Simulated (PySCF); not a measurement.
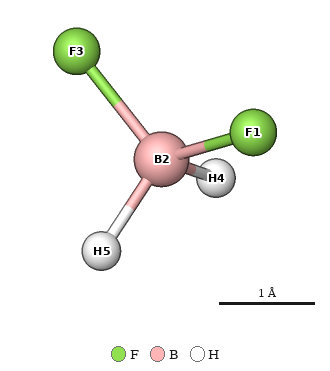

*The structure as given in the input (ball-and-stick view, seen at a tilt; atoms are numbered from 1 in the order of the input).*

Bond lengths as drawn: B–F 1.45 Å and B–H 1.19 Å.

BH₂F₂ (charge −1): property calculation

System: BH₂F₂, charge −1, SMILES F[BH2-]F.
Method: HF/6-31+G*, RHF, ddCOSMO solvent chloroform (PySCF 2.14.0).

The geometry comes from this level: embedded from SMILES, force field.

Input (run.py)
```python
import numpy
from pyscf import gto, scf, lo, solvent
from rdkit import Chem
from rdkit.Chem import AllChem

rd = Chem.AddHs(Chem.MolFromSmiles('F[BH2-]F'))
AllChem.EmbedMolecule(rd, randomSeed=647)
AllChem.UFFOptimizeMolecule(rd)
xyz = rd.GetConformer().GetPositions()
geom = [(a.GetSymbol(), tuple(x)) for a, x in zip(rd.GetAtoms(), xyz)]
for s, x in geom:
    print('%-2s %12.6f %12.6f %12.6f' % (s, *x))

mol = gto.M(
    atom=geom,
    verbose=4,
    basis='6-31+g*',
    symmetry=True,
    charge=-1,
    max_memory=1860,
    spin=0,
)

calc0 = scf.RHF(mol)
calc0 = calc0.density_fit(auxbasis='aug-cc-pvtz-jkfit')
calc0 = calc0.ddCOSMO()
calc0.with_solvent.eps = 4.7113  # chloroform
calc0.kernel()

energy = calc0.e_tot
print('Final energy', energy)
calc0.analyze()
quad = calc0.quad_moment()
occ = calc0.mo_coeff[:, calc0.mo_occ > 0]
iaos = lo.vec_lowdin(lo.iao.iao(mol, occ), calc0.get_ovlp())
c = iaos.T @ calc0.get_ovlp() @ occ
pop_iao, q_iao = scf.hf.mulliken_pop(lo.iao.reference_mol(mol), (c * calc0.mo_occ[calc0.mo_occ > 0]) @ c.T, numpy.eye(c.shape[0]), verbose=0)
print('IAO charges', numpy.round(q_iao, 4))
```

Launched with:
```bash
OMP_NUM_THREADS=1 python run.py
```

Log
```
F      1.253990     0.659233    -0.091830
B     -0.005625    -0.060055     0.006654
F     -1.109629     0.882045    -0.078949
H     -0.084598    -0.846296    -0.884603
H     -0.054139    -0.634928     1.048728

PySCF version 2.14.0

[INPUT] num. atoms = 5
[INPUT] num. electrons = 26
[INPUT] charge = -1
[INPUT] spin (= nelec alpha-beta = 2S) = 0
[INPUT] symmetry True subgroup None
[INPUT] Mole.unit = angstrom
[INPUT] Symbol           X                Y                Z      unit          X                Y                Z       unit  Magmom
[INPUT]  1 F      1.253990156578   0.659233298843  -0.091830318852 AA    2.369697958834   1.245770387007  -0.173534152563 Bohr   0.0
[INPUT]  2 B     -0.005624932780  -0.060054855941   0.006654262498 AA   -0.010629582423  -0.113487230179   0.012574733683 Bohr   0.0
[INPUT]  3 F     -1.109628813922   0.882045130752  -0.078949119341 AA   -2.096894558239   1.666823726628  -0.149192213330 Bohr   0.0
[INPUT]  4 H     -0.084597833942  -0.846295636192  -0.884603260839 AA   -0.159866736881  -1.599266972817  -1.671657891884 Bohr   0.0
[INPUT]  5 H     -0.054138575934  -0.634927937462   1.048728436535 AA   -0.102307081290  -1.199839910639   1.981809524094 Bohr   0.0

nuclear repulsion = 64.3269306069044
point group symmetry = C2v
symmetry origin: [ 0.08559636  0.91387216 -0.10126048]
symmetry axis x: [ 0.99557158 -0.09384979 -0.00542573]
symmetry axis y: [0.01566066 0.10866704 0.99395484]
symmetry axis z: [-0.09269286 -0.98963816  0.10965556]
num. orbitals of irrep A1 = 24
num. orbitals of irrep A2 = 6
num. orbitals of irrep B1 = 17
num. orbitals of irrep B2 = 11
number of shells = 28
number of NR pGTOs = 101
number of NR cGTOs = 58
basis = 6-31+g*
ecp = {}

******** <class 'pyscf.solvent._attach_solvent.ddCOSMODFSymAdaptedRHF'> ********
method = ddCOSMODFSymAdaptedRHF
initial guess = minao
damping factor = 0
level_shift factor = 0
DIIS = <class 'pyscf.scf.diis.CDIIS'>
diis_start_cycle = 1
diis_space = 8
diis_damp = 0
SCF conv_tol = 1e-09
SCF conv_tol_grad = None
SCF max_cycles = 50
direct_scf = False
******** <class 'pyscf.solvent.ddcosmo.ddCOSMO'> ********
lebedev_order = 17 (110 grids per sphere)
lmax = 6
eta = 0.1
eps = 4.7113
frozen = False
equilibrium_solvation = False
radial grids:
    Treutler-Ahlrichs [JCP 102, 346 (1995); DOI:10.1063/1.469408] (M4) radial grids

becke partition: Becke, JCP 88, 2547 (1988); DOI:10.1063/1.454033
pruning grids: <function nwchem_prune>
grids dens level: 3
symmetrized grids: True
atomic radii adjust function: <function treutler_atomic_radii_adjust>
Freeze 0 electrons in irreps []
    26 free electrons in irreps A1 A2 B1 B2
Set gradient conv threshold to 3.16228e-05
Initial guess from minao.
******** <class 'pyscf.df.df.DF'> ********
auxbasis = aug-cc-pvtz-jkfit
tot grids = 62186
ddCOSMO E_diel = -5.73945949611847e-05
Solvent Energy = -5.73945949611847e-05
init E= -224.620594913305
HOMO (B2) = -0.314175518489768  LUMO (A1) = 0.066128393874902  gap/eV = 10.34860
ddCOSMO E_diel = -0.0799171605426394
Solvent Energy = -0.0799171605426394
cycle= 1 E= -224.854667713732  delta_E= -0.234  |g|= 0.588  |ddm|= 1.57
HOMO (B2) = -0.328860140140606  LUMO (B1) = 0.119893583178162  gap/eV = 12.21121
ddCOSMO E_diel = -0.0780393936037755
Solvent Energy = -0.0780393936037755
cycle= 2 E= -224.900828937301  delta_E= -0.0462  |g|= 0.37  |ddm|= 0.544
HOMO (B2) = -0.346559209753883  LUMO (A1) = 0.118168858284856  gap/eV = 12.64589
ddCOSMO E_diel = -0.0782565236064984
Solvent Energy = -0.0782565236064984
cycle= 3 E= -224.92149149724  delta_E= -0.0207  |g|= 0.0319  |ddm|= 0.183
HOMO (B2) = -0.348130200294689  LUMO (A1) = 0.117966332101373  gap/eV = 12.68313
ddCOSMO E_diel = -0.0780870787494958
Solvent Energy = -0.0780870787494958
cycle= 4 E= -224.921990781493  delta_E= -0.000499  |g|= 0.00405  |ddm|= 0.0703
HOMO (B2) = -0.348781855241468  LUMO (A1) = 0.117913643291833  gap/eV = 12.69943
ddCOSMO E_diel = -0.0780713377127988
Solvent Energy = -0.0780713377127988
cycle= 5 E= -224.922000519718  delta_E= -9.74e-06  |g|= 0.00116  |ddm|= 0.0109
HOMO (B2) = -0.348537564866298  LUMO (A1) = 0.117916108233887  gap/eV = 12.69285
ddCOSMO E_diel = -0.0780632336748655
Solvent Energy = -0.0780632336748655
cycle= 6 E= -224.922001359822  delta_E= -8.4e-07  |g|= 0.000309  |ddm|= 0.00312
HOMO (B2) = -0.348587766247506  LUMO (A1) = 0.117911166577638  gap/eV = 12.69408
ddCOSMO E_diel = -0.0780617355795879
Solvent Energy = -0.0780617355795879
cycle= 7 E= -224.92200141478  delta_E= -5.5e-08  |g|= 5.19e-05  |ddm|= 0.000583
HOMO (B2) = -0.348581180229301  LUMO (A1) = 0.117910814144274  gap/eV = 12.69389
ddCOSMO E_diel = -0.0780613117122904
Solvent Energy = -0.0780613117122904
cycle= 8 E= -224.922001416459  delta_E= -1.68e-09  |g|= 6.9e-06  |ddm|= 0.000117
HOMO (B2) = -0.348581220505032  LUMO (A1) = 0.117910776666235  gap/eV = 12.69389
ddCOSMO E_diel = -0.078061276601697
Solvent Energy = -0.078061276601697
cycle= 9 E= -224.922001416493  delta_E= -3.37e-11  |g|= 9.68e-07  |ddm|= 2.6e-05
```

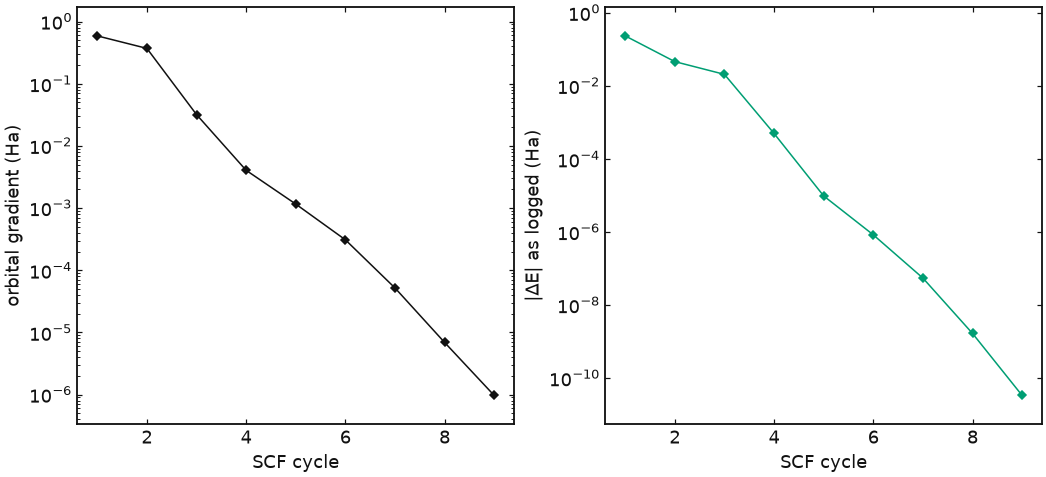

*Convergence of the self-consistent field: orbital gradient and size of the energy change against the SCF cycle.*

The residual falls at every step.

```
HOMO (B2) = -0.348581201544766  LUMO (A1) = 0.117910779363416  gap/eV = 12.69389
ddCOSMO E_diel = -0.0780612727705879
Solvent Energy = -0.0780612727705879
Extra cycle  E= -224.922001416493  delta_E= -4.55e-13  |g|= 3.53e-07  |ddm|= 2.35e-06
converged SCF energy = -224.922001416493
Final energy -224.922001416493
**** SCF Summaries ****
Total Energy =                        -224.922001416493003
Nuclear Repulsion Energy =              64.326930606904398
One-electron Energy =                 -448.234394794546404
Two-electron Energy =                  159.063524043919585
Two-electron Coulomb Energy =          184.121773035969085
DFT Exchange-Correlation Energy =      -25.058248992049499
HOMO-LUMO gap [eV] =                    12.693893367727016
Wave-function symmetry = A1
occupancy for each irrep:     A1   A2   B1   B2
                               6    1    4    2
**** MO energy ****
MO #1 (B1 #1), energy= -26.1798918876439 occ= 2
MO #2 (A1 #1), energy= -26.179886597424 occ= 2
MO #3 (A1 #2), energy= -7.54679955392588 occ= 2
MO #4 (A1 #3), energy= -1.47932675355796 occ= 2
MO #5 (B1 #2), energy= -1.45381514745969 occ= 2
MO #6 (A1 #4), energy= -0.687634551204351 occ= 2
MO #7 (B1 #3), energy= -0.591718779215029 occ= 2
MO #8 (A1 #5), energy= -0.585911325358818 occ= 2
MO #9 (B2 #1), energy= -0.583898060810542 occ= 2
MO #10 (A2 #1), energy= -0.533946320181772 occ= 2
MO #11 (B1 #4), energy= -0.51046527800579 occ= 2
MO #12 (A1 #6), energy= -0.454845738264325 occ= 2
MO #13 (B2 #2), energy= -0.348581201544766 occ= 2
MO #14 (A1 #7), energy= 0.117910779363416 occ= 0
MO #15 (B1 #5), energy= 0.119075914434771 occ= 0
MO #16 (A1 #8), energy= 0.125033621169762 occ= 0
MO #17 (B2 #3), energy= 0.129665275613737 occ= 0
MO #18 (B1 #6), energy= 0.368935970992921 occ= 0
MO #19 (A1 #9), energy= 0.385348265975221 occ= 0
MO #20 (A1 #10), energy= 0.390275570449272 occ= 0
MO #21 (A2 #2), energy= 0.409859401170302 occ= 0
MO #22 (B2 #4), energy= 0.414123771545357 occ= 0
MO #23 (B1 #7), energy= 0.416411181015774 occ= 0
MO #24 (A1 #11), energy= 0.440068066746557 occ= 0
MO #25 (A1 #12), energy= 0.48278250179388 occ= 0
MO #26 (B1 #8), energy= 0.483611456459197 occ= 0
MO #27 (B2 #5), energy= 0.484481463813695 occ= 0
MO #28 (A1 #13), energy= 0.565033332055082 occ= 0
MO #29 (B1 #9), energy= 0.605335675349797 occ= 0
MO #30 (B2 #6), energy= 0.824233998129138 occ= 0
MO #31 (A1 #14), energy= 0.832520219492574 occ= 0
MO #32 (B1 #10), energy= 0.922855455255915 occ= 0
MO #33 (B2 #7), energy= 1.23689454273227 occ= 0
MO #34 (A1 #15), energy= 1.31992462103005 occ= 0
MO #35 (A1 #16), energy= 1.37577728324781 occ= 0
MO #36 (A2 #3), energy= 1.53611237935514 occ= 0
MO #37 (A1 #17), energy= 1.55109595150764 occ= 0
MO #38 (B1 #11), energy= 1.88980041447739 occ= 0
MO #39 (A2 #4), energy= 1.95434018244373 occ= 0
MO #40 (B2 #8), energy= 1.96999150093322 occ= 0
MO #41 (A1 #18), energy= 1.97484207953723 occ= 0
MO #42 (A1 #19), energy= 2.00677669290394 occ= 0
MO #43 (B1 #12), energy= 2.0129549079355 occ= 0
MO #44 (B2 #9), energy= 2.05485593236885 occ= 0
MO #45 (A1 #20), energy= 2.09932460980635 occ= 0
MO #46 (B1 #13), energy= 2.13321583907649 occ= 0
MO #47 (A2 #5), energy= 2.24217616950179 occ= 0
MO #48 (B1 #14), energy= 2.30973817041533 occ= 0
MO #49 (B2 #10), energy= 2.34899001814916 occ= 0
MO #50 (A1 #21), energy= 2.36450246830589 occ= 0
MO #51 (B1 #15), energy= 2.39767351346677 occ= 0
MO #52 (A1 #22), energy= 2.4660537863234 occ= 0
MO #53 (B1 #16), energy= 2.48381327625225 occ= 0
MO #54 (A2 #6), energy= 2.66456981700948 occ= 0
MO #55 (B2 #11), energy= 2.66595088894055 occ= 0
MO #56 (A1 #23), energy= 2.92797545294241 occ= 0
MO #57 (B1 #17), energy= 3.39618887748784 occ= 0
MO #58 (A1 #24), energy= 3.47702414950159 occ= 0
 ** Mulliken pop on meta-lowdin orthogonal AOs  **
 ** Mulliken pop  **
pop of  0 F 1s            2.00000
pop of  0 F 2s            1.82530
pop of  0 F 3s            0.00291
pop of  0 F 4s            0.00211
pop of  0 F 2px           1.80488
pop of  0 F 2py           1.90247
pop of  0 F 2pz           1.96267
pop of  0 F 3px           0.00156
pop of  0 F 3py           0.00391
pop of  0 F 3pz           0.00623
pop of  0 F 4px           0.00260
pop of  0 F 4py           0.00229
pop of  0 F 4pz           0.00226
pop of  0 F 3dxy          0.00207
pop of  0 F 3dyz          0.00018
pop of  0 F 3dz^2         0.00091
pop of  0 F 3dxz          0.00053
pop of  0 F 3dx2-y2       0.00130
pop of  1 B 1s            1.99989
pop of  1 B 2s            0.73866
pop of  1 B 3s            0.00932
pop of  1 B 4s            0.00117
pop of  1 B 2px           0.39698
pop of  1 B 2py           0.59352
pop of  1 B 2pz           0.89519
pop of  1 B 3px           0.01372
pop of  1 B 3py           0.01158
pop of  1 B 3pz           0.00723
pop of  1 B 4px           0.00035
pop of  1 B 4py           0.00049
pop of  1 B 4pz           0.00213
pop of  1 B 3dxy          0.00486
pop of  1 B 3dyz          0.00431
pop of  1 B 3dz^2         0.00365
pop of  1 B 3dxz          0.00196
pop of  1 B 3dx2-y2       0.00342
pop of  2 F 1s            2.00000
pop of  2 F 2s            1.82530
pop of  2 F 3s            0.00291
pop of  2 F 4s            0.00211
pop of  2 F 2px           1.83855
pop of  2 F 2py           1.86859
pop of  2 F 2pz           1.96289
pop of  2 F 3px           0.00209
pop of  2 F 3py           0.00337
pop of  2 F 3pz           0.00623
pop of  2 F 4px           0.00262
pop of  2 F 4py           0.00227
pop of  2 F 4pz           0.00226
pop of  2 F 3dxy          0.00257
pop of  2 F 3dyz          0.00029
pop of  2 F 3dz^2         0.00091
pop of  2 F 3dxz          0.00041
pop of  2 F 3dx2-y2       0.00081
pop of  3 H 1s            1.12953
pop of  3 H 2s            0.00208
pop of  4 H 1s            1.12953
pop of  4 H 2s            0.00208
 ** Mulliken atomic charges  **
charge of    0F =     -0.52418
charge of    1B =      0.31157
charge of    2F =     -0.52418
charge of    3H =     -0.13161
charge of    4H =     -0.13161

WARN: System has nonzero charge -1; the dipole moment is origin-dependent.
Location of origin: [0. 0. 0.]

Dipole moment(X, Y, Z, Debye): -0.17133, -1.82920,  0.20268
Traceless quadrupole moment (Debye*A):

IAO charges [-0.54    0.3747 -0.54   -0.1474 -0.1474]
```

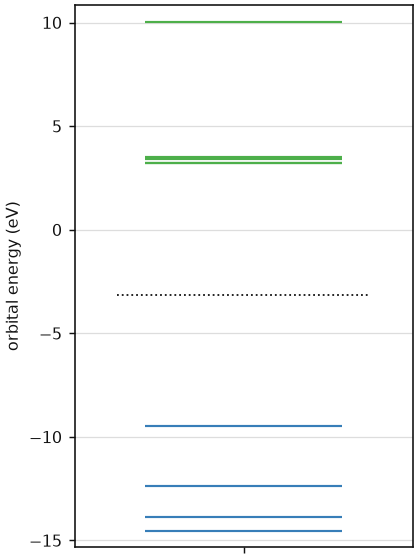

*Orbital energies near the frontier; the dotted line parts filled from empty levels, and levels within 0.02 eV of each other stand side by side.*

Highest filled −9.49 eV, lowest empty 3.21 eV, 12.70 eV apart.

Key numbers

| quantity | value |
| --- | --- |
| outcome | converged |
| total energy | −224.922001 hartree |
| solvation energy | −0.078061 hartree |
| basis functions | 58 |
| HOMO | −9.49 eV |
| LUMO | 3.21 eV |
| hardware | 1 thread of Intel Xeon @ 2.50GHz (Skylake/Cascade Lake), 64 GiB of memory available, shared host |
| wall time | 6.9 s |
| peak memory | 0.26 GiB |
